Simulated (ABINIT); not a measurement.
# Excitons of Cu2O (Cuprite) on ever denser meshes, part 3 of 3

Wanted: excitons and ε₂ of Cu2O (Cuprite), with cost.

ABINIT 10.8.3; LDA and many-body steps on it, plane waves. Known limits of the many-body steps: not at the basis limit; d shell near the gap, gap tends to lie low; coarse k mesh; bindings not settled in the k mesh.

So far. Step 9 (Empty states on the mesh, 8×8×8 mesh, 56 bands): On this mesh the gap is 0.508 eV. Step 10 (k mesh (8×8×8)): The lowest state lies at 1.256 eV, 0.105 eV under the direct gap.

The database entry behind the starting cell differs from later determinations by our own check (0.1 to 0.3 % short, probably kX units), so it need not match the best structure at ambient conditions.

### 11. Empty states on the mesh, 10×10×10 mesh, 56 bands

This step: DFT, LDA, plane waves, norm-conserving pseudopotentials.

Contents of run.abi:

```
acell 3*1.0 Angstrom
rprim 
  4.260000000000 0.000000000000 0.000000000000
  0.000000000000 4.260000000000 0.000000000000
  0.000000000000 0.000000000000 4.260000000000
ntypat 2
znucl 29 8
natom 6
typat 1 1 1 1 2 2
xred 
  0.250000000000 0.250000000000 0.250000000000
  0.250000000000 0.750000000000 0.750000000000
  0.750000000000 0.750000000000 0.250000000000
  0.750000000000 0.250000000000 0.750000000000
  0.000000000000 0.000000000000 0.000000000000
  0.500000000000 0.500000000000 0.500000000000
pp_dirpath "pseudos"
pseudos "Cu.upf, O.upf"
ecut 38
ngkpt 10 10 10
nshiftk 1
shiftk 0 0 0
kptopt 1
chksymbreak 0
iscf -2
irdden 1
istwfk *1
nband 56
nbdbuf 4
tolwfr 1e-09
nstep 60
prtvol 0
indata_prefix "in"
outdata_prefix "out"
tmpdata_prefix "tmp"
```

Run with:

```sh
$ OMP_NUM_THREADS=1 mpirun -n 4 abinit run.abi > log
```

Numbers of over 12 decimals in the logs are rounded to 6 here.

The log of the run:

```text
.Version 10.8.3 of ABINIT. v10.8.2 released Aug 2026.

 Symmetries : space group Pn -3 m (#224); Bravais cP (primitive cubic)
[... echo of the input left out ...]
== DATASET  1 ==================================================================
-   mpi_nproc: 4, omp_nthreads: 1 (-1 if OMP is not activated)

--- !DatasetInfo
iteration_state: {dtset: 1, }
dimensions: {natom: 6, nkpt: 56, mband: 56, nsppol: 1, nspinor: 1, nspden: 1, mpw: 5904, }
cutoff_energies: {ecut:  38.0, pawecutdg:  -1.0, }
[...]
0.15692    0.21037    0.21037    0.21037    0.22904    0.25425    0.25425    0.49766
   0.49766    0.49766    0.54945    0.54945    0.54945    0.59680    0.67285    0.67359
 prteigrs : prtvol=0 or 1, do not print more k-points.

== END DATASET(S) ==============================================================
================================================================================

 -outvars: echo values of variables after computation  --------
            nband          56
             nkpt          56
          spgroup         224
 [... the other variables as echoed above ...]

 Calculation completed.
```

Run time: 84 s. Hardware: 4 MPI ranks of Arm Neoverse V2, shared host; peak memory 0.56 GiB.

This step gave:

| Property | Result |
| --- | --- |
| gap | 0.5080 eV |
| k of the valence top | 0, 0, 0 |
| k of the conduction bottom | 0, 0, 0 |
| least direct gap | 0.5080 eV |
| k points computed | 56 |
| lowest point of the top converged band, above the valence top | 7.344 eV |

On this mesh the gap is 0.508 eV.

### 12. k mesh (10×10×10)

This step: Bethe-Salpeter equation on LDA with a scissors shift, plane waves, norm-conserving pseudopotentials.

run.abi: that of step 11 with these lines changed.

```diff
@@ -24,10 +24,21 @@
 chksymbreak 0
-iscf -2
+istwfk *1
+occopt 1
+irdwfk 1
+optdriver 99
+bs_calctype 1
+mbpt_sciss 0.853 eV
+bs_loband 42
+nband 45
+bs_exchange_term 1
+bs_coulomb_term 21
+bs_coupling 0
+bs_algorithm 1
+bs_freq_mesh 0 4 0.05 eV
+zcut 0.1 eV
+ecuteps 3
+ecutwfn 19
+inclvkb 2
+mdf_epsinf 11.4
 irdden 1
-istwfk *1
-nband 56
-nbdbuf 4
-tolwfr 1e-09
-nstep 60
-prtvol 0
 indata_prefix "in"
```

The log of the run:

```text
.Version 10.8.3 of ABINIT. v10.8.2 released Aug 2026.

 Symmetries : space group Pn -3 m (#224); Bravais cP (primitive cubic)
[... echo of the input left out ...]
== DATASET  1 ==================================================================
-   mpi_nproc: 4, omp_nthreads: 1 (-1 if OMP is not activated)

--- !DatasetInfo
iteration_state: {dtset: 1, }
dimensions: {natom: 6, nkpt: 56, mband: 45, nsppol: 1, nspinor: 1, nspden: 1, mpw: 2103, }
cutoff_energies: {ecut:  19.0, pawecutdg:  -1.0, }
[...]
Writing KS-RPA macroscopic dielectric function without local fields to file: out_RPA_NLF_MDF
 Writing GW-RPA macroscopic dielectric function without local fields to file: out_GW_NLF_MDF
 Writing EXC Macroscopic dielectric function to file: out_EXC_MDF

== END DATASET(S) ==============================================================
================================================================================

 -outvars: echo values of variables after computation  --------
           etotal      0.0000000000E+00
            nband          45
             nkpt          56
          spgroup         224
 [... the other variables as echoed above ...]

 Calculation completed.
```

Wall time 4.9 min (4 MPI ranks); peak memory 2 GiB; 20 min of CPU time.

This step gave:

* direct gap of the transition levels: 1.361 eV
* transitions in the window: 3000
* first strong exciton (over a fiftieth of the strongest listed): 1.391 eV
* lowest state: 1.275 eV
* binding of the lowest state below the direct gap: 0.08613 eV
* Coulomb term of one mesh cell: 0.08419 eV

The binding is 1.0 times the screened Coulomb term of one mesh cell (0.08 eV), so it is not shown settled.

The lowest state lies at 1.275 eV, 0.086 eV under the direct gap.

The ε₂ has structure finer than the step of the table below, so its rows give means over 0.5 eV, whole bins alone (the curve runs from 0 to 3.95 eV). Peaks (eV: height): BSE 3.65: 4.10; no electron-hole interaction 3.80: 4.13; Kohn-Sham, no shift 2.95: 4.13.

Mean over the three Cartesian directions of q; broadening 0.1 eV; transition window only. Limits: finite bands, cutoff and mesh; d shell near the gap, gap tends to lie low; exciton not shown settled in the k mesh. The ε₂ by photon energy; means over each step:

| photon energy (eV) | BSE | no electron-hole interaction | Kohn-Sham, no shift |
| --- | --- | --- | --- |
| 0.5 | 0.00624 | 0.00521 | 0.0129 |
| 1.0 | 0.0145 | 0.0119 | 0.0343 |
| 1.5 | 0.0306 | 0.0236 | 0.0922 |
| 2.0 | 0.0795 | 0.0486 | 0.355 |
| 2.5 | 0.241 | 0.131 | 2.29 |
| 3.0 | 1.43 | 0.648 | 3.63 |
| 3.5 | 3.55 | 3.04 | 0.733 |

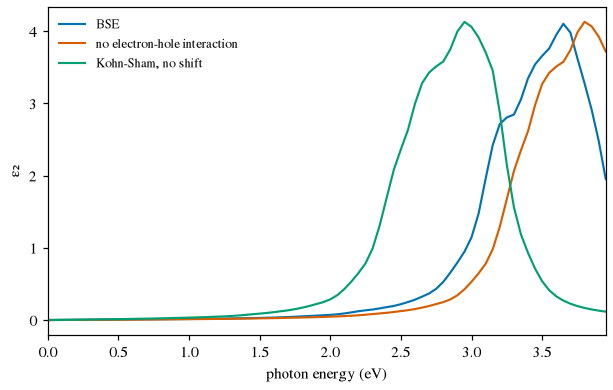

ε₂ against photon energy.

The window of bands is narrower than in the first exciton run, so this row is not like for like with it.

### 13. Triplet (no exchange term)

run.abi: that of step 12 with these lines changed.

```diff
@@ -19,3 +19,3 @@
 ecut 38
-ngkpt 10 10 10
+ngkpt 4 4 4
 nshiftk 1
@@ -30,6 +30,6 @@
 mbpt_sciss 0.853 eV
-bs_loband 42
-nband 45
-bs_exchange_term 1
-bs_coulomb_term 21
+bs_loband 31
+nband 47
+bs_exchange_term 0
+bs_coulomb_term 11
 bs_coupling 0
@@ -41,4 +41,3 @@
 inclvkb 2
-mdf_epsinf 11.4
-irdden 1
+irdscr 1
 indata_prefix "in"
```

The log of the run:

```text
.Version 10.8.3 of ABINIT. v10.8.2 released Aug 2026.

 Symmetries : space group Pn -3 m (#224); Bravais cP (primitive cubic)
[... echo of the input left out ...]
== DATASET  1 ==================================================================
-   mpi_nproc: 4, omp_nthreads: 1 (-1 if OMP is not activated)

--- !DatasetInfo
iteration_state: {dtset: 1, }
dimensions: {natom: 6, nkpt: 10, mband: 47, nsppol: 1, nspinor: 1, nspden: 1, mpw: 2103, }
cutoff_energies: {ecut:  19.0, pawecutdg:  -1.0, }
[...]
Writing KS-RPA macroscopic dielectric function without local fields to file: out_RPA_NLF_MDF
 Writing GW-RPA macroscopic dielectric function without local fields to file: out_GW_NLF_MDF
 Writing EXC Macroscopic dielectric function to file: out_EXC_MDF

== END DATASET(S) ==============================================================
================================================================================

 -outvars: echo values of variables after computation  --------
           etotal      0.0000000000E+00
            nband          47
             nkpt          10
          spgroup         224
 [... the other variables as echoed above ...]

 Calculation completed.
```

Run time: 3.5 min. Hardware: 4 MPI ranks; peak memory 0.64 GiB.

The lowest triplet lies at 1.129 eV; without spin-orbit coupling triplets are dark, so no spectrum is read.

### 14. First band above the last

run.abi: that of step 13 with these lines changed.

```diff
@@ -30,5 +30,5 @@
 mbpt_sciss 0.853 eV
-bs_loband 31
-nband 47
-bs_exchange_term 0
+bs_loband 47
+nband 46
+bs_exchange_term 1
 bs_coulomb_term 11
@@ -37,3 +37,3 @@
 bs_freq_mesh 0 4 0.05 eV
-zcut 0.1 eV
+zcut 0.15 eV
 ecuteps 3
```

The log of the run:

```text
.Version 10.8.3 of ABINIT. v10.8.2 released Aug 2026.

 Symmetries : space group Pn -3 m (#224); Bravais cP (primitive cubic)
================================================================================
 Values of the parameters that define the memory need of the present run
     intxc =       0    ionmov =       0      iscf =       7    lmnmax =       6
     lnmax =       6     mgfft =      32  mpssoang =       3    mqgrid =    3001
     natom =       6  nloc_mem =       1    nspden =       1   nspinor =       1
    nsppol =       1      nsym =      48    n1xccc =    2501    ntypat =       2
    occopt =       1   xclevel =       1
-    mband =          46        mffmem =           1         mkmem =           3
       mpw =        2103          nfft =       32768          nkpt =          10
================================================================================
  Rough estimation (10% accuracy) of disk space for files :
================================================================================

--------------------------------------------------------------------------------
------------- Echo of variables that govern the present computation ------------
--------------------------------------------------------------------------------
 -outvars: echo values of preprocessed input variables --------
            acell      1.8897261259E+00  1.8897261259E+00  1.8897261259E+00 Bohr

     bs_algorithm           1
     bs_freq_mesh      0.00000000E+00  1.46997289E-01  1.83746611E-03 Hartree
        bs_loband          47
      chksymbreak           0
             ecut      1.90000000E+01 Hartree
          ecuteps      3.00000000E+00 Hartree
          ecutwfn      1.90000000E+01 Hartree
-          fftalg         312
           irdscr           1
[...]
Together with 48 symmetry operations and time-reversal symmetry
 yields    64 points in the full Brillouin Zone.

 vcoul_init : cutoff-mode = AUXILIARY_FUNCTION
 q-points for optical limit:   1
     1)      0.000010    0.000020    0.000030
 setmesh: FFT mesh size selected  =    24x   24x   24
          total number of points  =        13824

 ==== Fundamental parameters for the solution of the Bethe-Salpeter equation: ====
 Algorithm: Direct diagonalization.
 Dimension of the v, W matrices,  npweps  = 123
 Cutoff for the wavefunctions,    npwwfn  = 2103
 Number of k-points in the IBZ,   nkibz   = 10
 Highest empty band included,     nband   = 46
 === Spin UP ===
 Number of resonant transitions          0
 Lowest occupied state                   47
 Highest occupied state                  44
 Lowest unoccupied state                 45
 Highest unoccupied state                46
 Minimum frequency [eV]           Emin    =   0.00
 Maximum frequency [eV]           Emax    =   4.00
 Frequency step [eV]              dE      =   0.05
 Lorentzian broadening [eV]       eta     =   0.15
 RPA L0 with KS energies and KS wavefunctions
 Scissors operator energy [eV] =          0.85
 Local fields effects (v term) included
 Excitonic effects (W term) included
 Full W_GG' included
 W is read from an external SCR file
 Resonant-only calculation (Hermitian case)

 Calculating epsilon_Macro(q-->0,w), along the following directions:
 q = (  1.281234  0.000000  0.000000) [r.l.u.]
 q = (  0.000000  1.281234  0.000000) [r.l.u.]
 q = (  0.000000  0.000000  1.281234) [r.l.u.]
 q = (  1.281234  0.000000  0.000000) [r.l.u.]
 q = (  0.000000  1.281234  0.000000) [r.l.u.]
 q = (  0.000000  0.000000  1.281234) [r.l.u.]
 Number of electrons calculated from density =   87.2543; Expected =   88.0000
 average of density, n =  0.167248
 r_s =    1.1259
 omega_plasma =   39.4490 [eV]

. Writing resonant excitonic Hamiltonian on file out_BSR; file size=   0.00 [Gb].

--- !ERROR
message: |
    Wrong number of transitions: my_hsize= 0

--- !ERROR
message: |
    Wrong number of transitions: my_hsize= 0

--- from the log ---
Wrong number of transitions: my_hsize= 0
```

It took 1.9 s on 4 MPI ranks; peak memory 0.14 GiB.

The run stopped with an error after 1.9 s.

The program's words: Wrong number of transitions: my_hsize= 0

The fault put into this input: a window without a filled band.

### 15. The runs together

Times are wall times on 4 MPI ranks of Arm Neoverse V2, shared host, good to a factor of about two.

| run | mesh | transitions | broadening (eV) | direct gap (eV) | lowest state (eV) | binding (eV) | mesh cell's term (eV) | tallest peak (eV) | height | time |
| --- | --- | --- | --- | --- | --- | --- | --- | --- | --- | --- |
| excitons | 4×4×4 | 2688 | 0.1 | 1.361 | 1.166 | 0.195 | 0.210 | 1.85 | 20.9 | 3.6 min |
| model screening | 4×4×4 | 192 | 0.1 | 1.361 | 1.173 | 0.188 | 0.210 | 3.30 | 5.38 | 4.5 s |
| k mesh (6×6×6) | 6×6×6 | 648 | 0.1 | 1.361 | 1.226 | 0.135 | 0.140 | 3.40 | 4.78 | 16 s |
| k mesh (8×8×8) | 8×8×8 | 1536 | 0.1 | 1.361 | 1.256 | 0.105 | 0.105 | 3.70 | 4.32 | 73 s |
| k mesh (10×10×10) | 10×10×10 | 3000 | 0.1 | 1.361 | 1.275 | 0.086 | 0.084 | 3.65 | 4.10 | 4.9 min |
| triplet (no exchange term) | 4×4×4 | 2688 | 0.1 | 1.361 | 1.129 | 0.232 | 0.210 | - | - | 3.5 min |

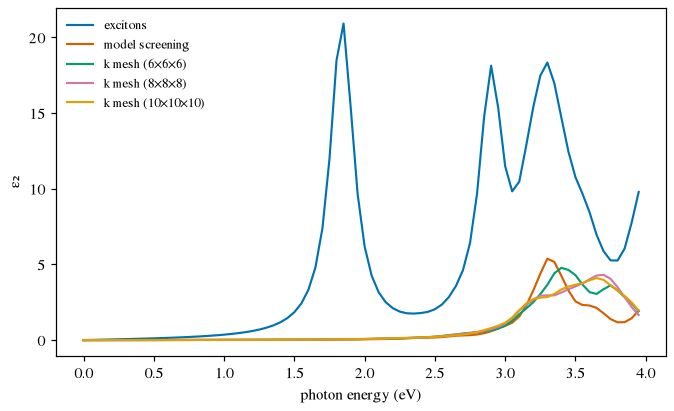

The spectra of the runs.

### 16. What came out

```json
{
 "excitons": "lowest state 1.166 eV (not settled in the k mesh)",
 "model screening": "lowest state 1.173 eV (not settled in the k mesh)",
 "k mesh (6×6×6)": "lowest state 1.226 eV (not settled in the k mesh)",
 "k mesh (8×8×8)": "lowest state 1.256 eV (not settled in the k mesh)",
 "k mesh (10×10×10)": "lowest state 1.275 eV (not settled in the k mesh)",
 "triplet (no exchange term)": "lowest state 1.129 eV (not settled in the k mesh)"
}
```

What this shows: On the 4×4×4 mesh the lowest exciton lies at 1.166 eV, 0.195 eV below the direct gap; one cell of the mesh carries a screened Coulomb term of 0.21 eV, so this binding is not shown settled. That state is dark or weak; the first strong one lies at 1.838 eV. Bindings below are those of the lowest state. Between the two densest meshes the binding falls by 0.90 of the fall in the mesh cell's term (the screened Coulomb energy of a charge repeated on the supercell that the mesh stands for). The binding is still 1.0 times that term, so the mesh does not resolve the exciton and no limit can be drawn. Model screening, against «excitons (4×4×4)»: the lowest state moves by +0.006 eV (keys changed: bs_loband, nband, bs_coulomb_term, irdscr, mdf_epsinf and irdden). k mesh (6×6×6), against «model screening (4×4×4)»: the lowest state moves by +0.053 eV (keys changed: ngkpt). k mesh (8×8×8), against «k mesh (6×6×6)»: the lowest state moves by +0.030 eV (keys changed: ngkpt). k mesh (10×10×10), against «k mesh (8×8×8)»: the lowest state moves by +0.019 eV (keys changed: ngkpt). Triplet (no exchange term), against «excitons (4×4×4)»: the lowest state moves by −0.037 eV (keys changed: bs_exchange_term). Triplets are dark. A rigid shift treats all transitions alike. In the G0W0 table the openings from the upper filled bands to the empty bands at the same k run from +0.30 to +0.85 eV (median +0.30), where the shift is +0.85 eV, so peaks stand off by such differences. Lines within a few meV of each other can be one level split by numerical noise, or distinct levels. Screening is static and electronic alone, and only transitions inside the band window count. A d shell, filled or nearly so, lies near the gap. One-shot GW converges very slowly in bands there, not always from below, and on a semilocal start the gap tends to come out low; starts rich in exact exchange can overshoot instead.

[Paths, hosts, dates, memory and timing lines, banners, echoed tables and standing remarks are left out of the program output.]

[Logs are printed without paths, hosts, clocks, repeated set-up lines and the standing remarks that a program may print on its own settings, such as how far it seeks lower states.]

[Runs of the session that timed out or met a known fault of the program may be left out.]

[Hosts, paths, dates, database ids (printed as entryN), source tags and the programs' standing remarks are cut or masked in the printed files.]

[G0W0 gaps are taken among the corrected bands and points alone; a level outside them can change the order at an edge.]

[Where the unnamed code stands beside ABINIT at settings called matched, ABINIT's density can come from a denser mesh and the files from another edition; pairs whose starting gaps differed by over 0.03 eV were left out, so agreement reads better than it is.]
